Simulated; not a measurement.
Run report: C₃H₄AlFO, molecular dynamics (part 1 of 2)

The run: molecular dynamics of C₃H₄AlFO, SMILES C#[C][Al]([OH])[CH2]F. Method and program: RKS PBE-d3bj/6-31G*.

The geometry comes from this level: PBE0-D4/def2-TZVP. Figures and captions count atoms from 1; the log counts them from 0 in places.

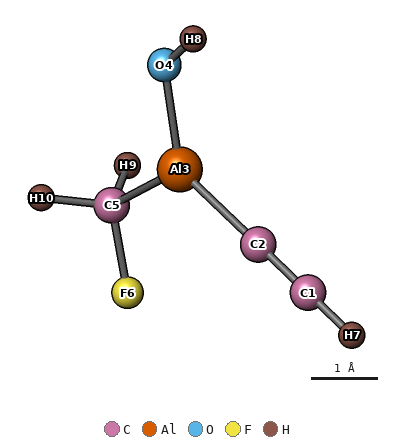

**Figure 1.** The input geometry (ball-and-stick view, seen at a tilt; atoms are numbered from 1 in the order of the input). Sticks mark near contacts. Bond lengths as drawn: Al–C 1.90 to 1.97 Å, Al–O 1.69 Å, C–C 1.21 Å, C–F 1.40 Å, C–H 1.07 to 1.10 Å and H–O 0.96 Å.

## Input file
```yaml
crystal:
  periodic: [false, false, false]
  atoms:
    - {symbol: C, position_ang: [-1.206554, -2.237661, 1.275354]}
    - {symbol: C, position_ang: [-0.611495, -1.406235, 0.628176]}
    - {symbol: Al, position_ang: [0.320768, -0.093063, -0.382615]}
    - {symbol: O, position_ang: [1.344394, -0.536827, -1.653450]}
    - {symbol: C, position_ang: [0.180938, 1.843967, -0.053146]}
    - {symbol: F, position_ang: [-0.665816, 2.112864, 1.026023]}
    - {symbol: H, position_ang: [-1.733338, -2.966545, 1.849213]}
    - {symbol: H, position_ang: [1.504497, -1.438960, -1.924736]}
    - {symbol: H, position_ang: [-0.208131, 2.379655, -0.927664]}
    - {symbol: H, position_ang: [1.157937, 2.291802, 0.165744]}
basis:
  gaussian: {orbitals: "6-31G*"}
hamiltonian: {xc: {name: PBE}, dispersion: d3bj}
md: {timestep: 1 fs, n_steps: 30, ensemble: nve, temperature: 500, initial_velocities: maxwell_boltzmann, seed: 363}
```

Machine: 4 threads of Arm Neoverse V2, 23 GiB of memory available, shared host.

Launched with:
```bash
dft run in.yaml --threads 4 --pin off --events-out ev --progress --plain --max-ram 10444MiB
```

## What the program printed
```
Functional definition: PBE
  name "PBE"
  cite "Perdew, Burke & Ernzerhof, Phys. Rev. Lett. 77, 3865 (1996) doi:10.1103/PhysRevLett.77.3865"
  parent pbe
  parameter kappa = 0.804
  parameter beta = 0.06672455060314922
  exchange = pbe_x(kappa = kappa, mu = beta*pi^2/3)
  correlation = pbe_c(beta = beta)
1132 factors; their error is unknown
mean field evaluation 1: about -14509.2130 eV, gradient 8.0e1 eV
mean field evaluation 2: about -14462.6352 eV, gradient 1.6e2 eV
mean field evaluation 4: about -14522.5834 eV, gradient 1.0e1 eV
mean field evaluation 8: about -14522.8617 eV, gradient 2.3e-1 eV
mean field evaluation 16: about -14522.8018 eV, gradient 2.5e-4 eV
mean field -14522.80177861 eV, -533.7031214553 hartree, gradient 1.9e-5 eV, S^2 0.000000; 0 other end points of the search recorded, 0 dependent functions left out
the calculation of the forces begins
reference -14522.80182198 eV, -533.7031230491 hartree; 26, 26 occupied and 76, 76 virtual orbitals, 1132 factors
md step     0: t =     0.00 fs  T =   500.0 K  F+E_penalty+E_count = -14522.97551258 eV  E_kin = 0.517040 eV  conserved = -14522.45847258 eV  (28 SCF iters)
these checks for a lower state are left out or cut short: starts, cluster_reference, orbital_swaps, neighbouring_geometries, increment
1132 factors; their error is unknown
mean field -14522.75326229 eV, -533.7013385133 hartree, gradient 2.6e-5 eV, S^2 0.000000; 0 other end points of the search recorded, 0 dependent functions left out
the calculation of the forces begins
reference -14522.75330566 eV, -533.7013401071 hartree; 26, 26 occupied and 76, 76 virtual orbitals, 1132 factors
md step     1: t =     1.00 fs  T =   456.0 K  F+E_penalty+E_count = -14522.92710273 eV  E_kin = 0.471557 eV  conserved = -14522.45554534 eV  (31 SCF iters, 3 dispersion substeps)
[... from here on the SCF iterations and repeated set-up lines of each step are left out, up to the last step ...]
md step     2: t =     2.00 fs  T =   374.8 K  F+E_penalty+E_count = -14522.83575459 eV  E_kin = 0.387544 eV  conserved = -14522.44821089 eV  (31 SCF iters, 3 dispersion substeps)
md step     3: t =     3.00 fs  T =   341.6 K  F+E_penalty+E_count = -14522.80256707 eV  E_kin = 0.353214 eV  conserved = -14522.44935333 eV  (31 SCF iters, 3 dispersion substeps)
md step     4: t =     4.00 fs  T =   348.7 K  F+E_penalty+E_count = -14522.81554895 eV  E_kin = 0.360615 eV  conserved = -14522.45493413 eV  (32 SCF iters, 3 dispersion substeps)
md step     5: t =     5.00 fs  T =   326.3 K  F+E_penalty+E_count = -14522.79330028 eV  E_kin = 0.337387 eV  conserved = -14522.45591295 eV  (32 SCF iters, 3 dispersion substeps)
md step     6: t =     6.00 fs  T =   254.6 K  F+E_penalty+E_count = -14522.71518001 eV  E_kin = 0.263273 eV  conserved = -14522.45190664 eV  (33 SCF iters, 3 dispersion substeps)
md step     7: t =     7.00 fs  T =   186.5 K  F+E_penalty+E_count = -14522.63958010 eV  E_kin = 0.192860 eV  conserved = -14522.44671972 eV  (33 SCF iters, 3 dispersion substeps)
md step     8: t =     8.00 fs  T =   188.7 K  F+E_penalty+E_count = -14522.64187557 eV  E_kin = 0.195182 eV  conserved = -14522.44669389 eV  (32 SCF iters, 3 dispersion substeps)
md step     9: t =     9.00 fs  T =   263.0 K  F+E_penalty+E_count = -14522.72325189 eV  E_kin = 0.271911 eV  conserved = -14522.45134048 eV  (32 SCF iters, 3 dispersion substeps)
md step    10: t =    10.00 fs  T =   348.5 K  F+E_penalty+E_count = -14522.81545781 eV  E_kin = 0.360345 eV  conserved = -14522.45511324 eV  (32 SCF iters, 3 dispersion substeps)
md step    11: t =    11.00 fs  T =   390.2 K  F+E_penalty+E_count = -14522.85968980 eV  E_kin = 0.403529 eV  conserved = -14522.45616111 eV  (32 SCF iters, 3 dispersion substeps)
md step    12: t =    12.00 fs  T =   377.8 K  F+E_penalty+E_count = -14522.84396914 eV  E_kin = 0.390684 eV  conserved = -14522.45328554 eV  (33 SCF iters, 3 dispersion substeps)
md step    13: t =    13.00 fs  T =   354.4 K  F+E_penalty+E_count = -14522.81562438 eV  E_kin = 0.366478 eV  conserved = -14522.44914649 eV  (33 SCF iters, 3 dispersion substeps)
md step    14: t =    14.00 fs  T =   365.6 K  F+E_penalty+E_count = -14522.83006486 eV  E_kin = 0.378064 eV  conserved = -14522.45200036 eV  (33 SCF iters, 3 dispersion substeps)
md step    15: t =    15.00 fs  T =   380.0 K  F+E_penalty+E_count = -14522.84925360 eV  E_kin = 0.392901 eV  conserved = -14522.45635285 eV  (32 SCF iters, 3 dispersion substeps)
md step    16: t =    16.00 fs  T =   347.8 K  F+E_penalty+E_count = -14522.81372658 eV  E_kin = 0.359631 eV  conserved = -14522.45409606 eV  (33 SCF iters, 3 dispersion substeps)
md step    17: t =    17.00 fs  T =   286.8 K  F+E_penalty+E_count = -14522.74778357 eV  E_kin = 0.296566 eV  conserved = -14522.45121709 eV  (29 SCF iters, 3 dispersion substeps)
md step    18: t =    18.00 fs  T =   232.3 K  F+E_penalty+E_count = -14522.69111046 eV  E_kin = 0.240207 eV  conserved = -14522.45090380 eV  (33 SCF iters, 3 dispersion substeps)
md step    19: t =    19.00 fs  T =   193.9 K  F+E_penalty+E_count = -14522.65098310 eV  E_kin = 0.200520 eV  conserved = -14522.45046345 eV  (33 SCF iters, 3 dispersion substeps)
md step    20: t =    20.00 fs  T =   178.0 K  F+E_penalty+E_count = -14522.63374770 eV  E_kin = 0.184088 eV  conserved = -14522.44965954 eV  (33 SCF iters, 3 dispersion substeps)
md step    21: t =    21.00 fs  T =   191.9 K  F+E_penalty+E_count = -14522.64919227 eV  E_kin = 0.198477 eV  conserved = -14522.45071496 eV  (33 SCF iters, 3 dispersion substeps)
md step    22: t =    22.00 fs  T =   219.3 K  F+E_penalty+E_count = -14522.68069025 eV  E_kin = 0.226751 eV  conserved = -14522.45393891 eV  (32 SCF iters, 3 dispersion substeps)
md step    23: t =    23.00 fs  T =   223.7 K  F+E_penalty+E_count = -14522.68581287 eV  E_kin = 0.231341 eV  conserved = -14522.45447139 eV  (32 SCF iters, 3 dispersion substeps)
md step    24: t =    24.00 fs  T =   210.1 K  F+E_penalty+E_count = -14522.66626102 eV  E_kin = 0.217236 eV  conserved = -14522.44902467 eV  (32 SCF iters, 3 dispersion substeps)
md step    25: t =    25.00 fs  T =   242.1 K  F+E_penalty+E_count = -14522.69834997 eV  E_kin = 0.250311 eV  conserved = -14522.44803864 eV  (31 SCF iters, 3 dispersion substeps)
md step    26: t =    26.00 fs  T =   326.9 K  F+E_penalty+E_count = -14522.79312328 eV  E_kin = 0.338039 eV  conserved = -14522.45508432 eV  (32 SCF iters, 3 dispersion substeps)
md step    27: t =    27.00 fs  T =   382.3 K  F+E_penalty+E_count = -14522.85317059 eV  E_kin = 0.395336 eV  conserved = -14522.45783456 eV  (31 SCF iters, 3 dispersion substeps)
md step    28: t =    28.00 fs  T =   363.2 K  F+E_penalty+E_count = -14522.83041914 eV  E_kin = 0.375565 eV  conserved = -14522.45485379 eV  (32 SCF iters, 3 dispersion substeps)
md step    29: t =    29.00 fs  T =   300.9 K  F+E_penalty+E_count = -14522.76244790 eV  E_kin = 0.311179 eV  conserved = -14522.45126858 eV  (31 SCF iters, 3 dispersion substeps)
these checks for a lower state are left out or cut short: starts, cluster_reference, orbital_swaps, neighbouring_geometries, increment
1132 factors; their error is unknown
mean field -14522.53080417 eV, -533.6931633282 hartree, gradient 1.4e-5 eV, S^2 0.000000; 0 other end points of the search recorded, 0 dependent functions left out
the calculation of the forces begins
reference -14522.53084760 eV, -533.6931649243 hartree; 26, 26 occupied and 76, 76 virtual orbitals, 1132 factors
1132 factors; their error is unknown
mean field evaluation 256: about -14521.9530 eV, gradient 1.6e1 eV
mean field -14522.53080417 eV, -533.6931633282 hartree, gradient 1.5e-5 eV, S^2 0.000000; 1 other end points of the search recorded, 0 dependent functions left out
the calculation of the forces begins
reference -14522.53084760 eV, -533.6931649243 hartree; 26, 26 occupied and 76, 76 virtual orbitals, 1132 factors
md step    30: t =    30.00 fs  T =   246.0 K  F+E_penalty+E_count = -14522.70367485 eV  E_kin = 0.254368 eV  conserved = -14522.44930727 eV  (30 SCF iters, 3 dispersion substeps)
```

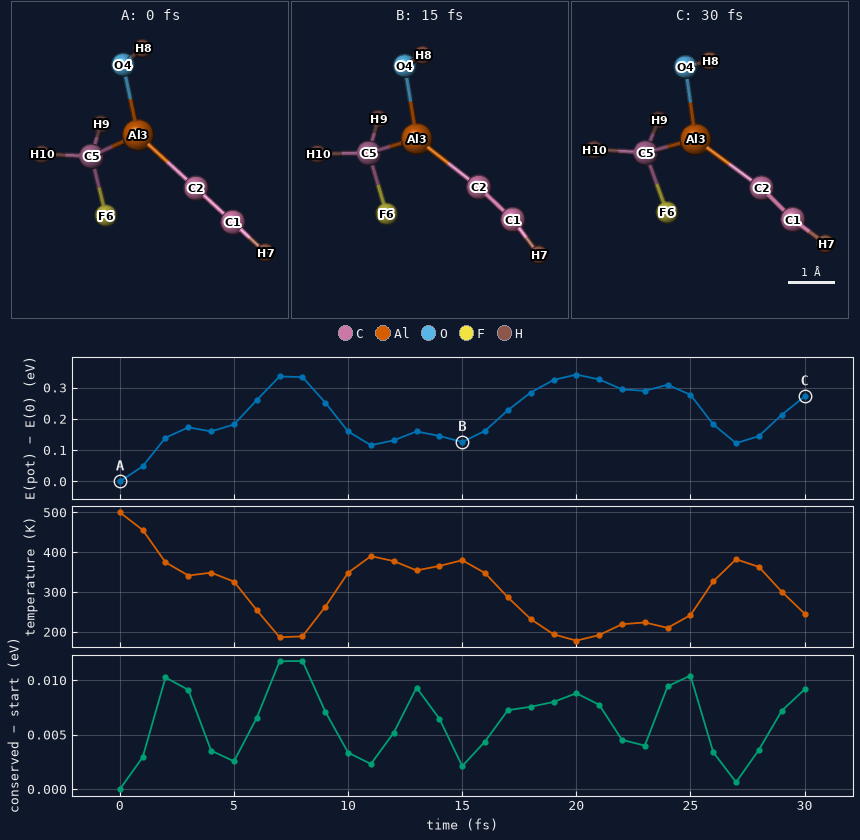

**Figure 2.** Frames of the molecular dynamics (ball-and-stick, seen at a tilt) above the curves, on which the letters mark them. The trajectory kept here has 31 frames over 30 fs. The temperature starts at 500 K, ranges from 178 to 500 K and averages 270 K over the second half. The potential energy ends 0.272 eV above its first value. The conserved quantity stays within 0.012 eV. After an unweighted best fit of the last frame on the first, the root-mean-square displacement is 0.20 Å, and H8 has moved furthest (0.35 Å).

```
Total energy: -14522.70371828 eV, -533.6995178048 hartree
Atom 0 at    -1.114807    -2.367768     1.249544 Å, force    -0.718861    -1.524294     0.745067 eV/Å
Atom 1 at    -0.746791    -1.418368     0.585082 Å, force     1.074247     1.844927    -0.809423 eV/Å
Atom 2 at     0.312767    -0.025820    -0.292833 Å, force    -0.375200    -0.419608    -0.286115 eV/Å
Atom 3 at     1.277854    -0.554073    -1.622830 Å, force     0.227110    -1.477367    -0.041298 eV/Å
Atom 4 at     0.293038     1.932751    -0.111808 Å, force    -1.321261     1.210009    -1.395739 eV/Å
Atom 5 at    -0.648139     2.069701     0.957842 Å, force     0.414083     0.334606     0.200623 eV/Å
Atom 6 at    -1.517627    -3.251546     1.733426 Å, force     0.118245     0.308184    -0.043179 eV/Å
Atom 7 at     1.317964    -1.555923    -1.689161 Å, force    -0.014265     1.195273    -0.072934 eV/Å
Atom 8 at    -0.211950     2.515015    -1.034034 Å, force     1.055151    -1.237707     1.415172 eV/Å
Atom 9 at     1.252850     2.482708     0.068178 Å, force    -0.459250    -0.234024     0.287827 eV/Å
Dipole moment:     0.107171    -0.313134     0.027558 e Å
```

## Trajectory as extended XYZ (Å, eV, eV/Å), 20 of the 31 frames kept, from step=0 to step=30
```
10
Properties=species:S:1:pos:R:3:forces:R:3 step=0 time_fs=0.0 energy=-14522.97551 temperature=500.0
C    -1.2066   -2.2377    1.2754   -0.8055  -1.1260   0.8764
C    -0.6115   -1.4062    0.6282    0.8928   1.2413  -0.9692
Al    0.3208   -0.0931   -0.3826   -0.4057   0.0813   0.4914
O     1.3444   -0.5368   -1.6535    0.4196   0.6243  -0.4503
C     0.1809    1.8440   -0.0531   -0.0093  -0.0735   0.0086
F    -0.6658    2.1129    1.0260   -0.3309   0.0232   0.4143
H    -1.7333   -2.9665    1.8492   -0.1884  -0.2606   0.2043
H     1.5045   -1.4390   -1.9247    0.1045  -0.8161  -0.1966
H    -0.2081    2.3797   -0.9277   -0.0795   0.1682  -0.3825
H     1.1579    2.2918    0.1657    0.4023   0.1379   0.0034
10
Properties=species:S:1:pos:R:3:forces:R:3 step=2 time_fs=2.0 energy=-14522.83576 temperature=374.8
C    -1.1988   -2.2474    1.2672   -1.0679  -1.4848   1.3103
C    -0.6166   -1.4003    0.6173    0.4916   0.6995  -0.5121
Al    0.3192   -0.0884   -0.3707   -0.3607   0.1417   0.2376
O     1.3343   -0.5354   -1.6479    0.8122  -1.0436  -0.9867
C     0.1879    1.8504   -0.0536    1.0519  -1.1248   1.1538
F    -0.6639    2.1062    1.0130   -0.2023   0.1139   1.0944
H    -1.7246   -2.9808    1.8960    0.3856   0.5221  -0.5275
H     1.5185   -1.4719   -1.9218   -0.2561   0.8867   0.3442
H    -0.2238    2.3889   -0.8369   -0.7997   1.1845  -2.4444
H     1.2034    2.2749    0.0960   -0.0548   0.1048   0.3304
10
Properties=species:S:1:pos:R:3:forces:R:3 step=3 time_fs=3.0 energy=-14522.80257 temperature=341.6
C    -1.1962   -2.2540    1.2647   -0.7763  -1.0506   1.0568
C    -0.6184   -1.3963    0.6111    0.0791   0.1059  -0.0433
Al    0.3181   -0.0859   -0.3646   -0.2943   0.1844   0.0576
O     1.3299   -0.5354   -1.6459    0.8761  -1.3140  -1.0360
C     0.1925    1.8523   -0.0526    1.0521  -0.8752   0.5861
F    -0.6631    2.1030    1.0072   -0.1340   0.1541   1.3871
H    -1.7157   -2.9818    1.9133    0.4451   0.6008  -0.6516
H     1.5226   -1.4792   -1.9165   -0.3345   1.1795   0.4315
H    -0.2419    2.4087   -0.8228   -0.5651   0.9280  -2.2464
H     1.2266    2.2682    0.0652   -0.3482   0.0872   0.4582
10
Properties=species:S:1:pos:R:3:forces:R:3 step=5 time_fs=5.0 energy=-14522.79330 temperature=326.3
C    -1.1924   -2.2692    1.2618    0.3221   0.6086  -0.1496
C    -0.6223   -1.3886    0.5990   -0.8102  -1.2367   0.9872
Al    0.3158   -0.0809   -0.3524   -0.0941   0.2601  -0.3674
O     1.3228   -0.5377   -1.6437    0.5992  -0.3595  -0.6023
C     0.2037    1.8548   -0.0501    0.0093   0.5347  -1.6492
F    -0.6617    2.0968    0.9978    0.0303   0.2355   1.6936
H    -1.6863   -2.9682    1.9301    0.1119   0.1232  -0.3066
H     1.5215   -1.4621   -1.8943   -0.1511   0.2661   0.1507
H    -0.2883    2.4679   -0.8508    0.6992  -0.5819  -0.4167
H     1.2609    2.2572    0.0178   -0.7165   0.1500   0.6603
```

Run time: the run behind this (10 atoms in its input) needed 27 s on 4 threads of Arm Neoverse V2. The machine was shared with other jobs. The program was a development build.
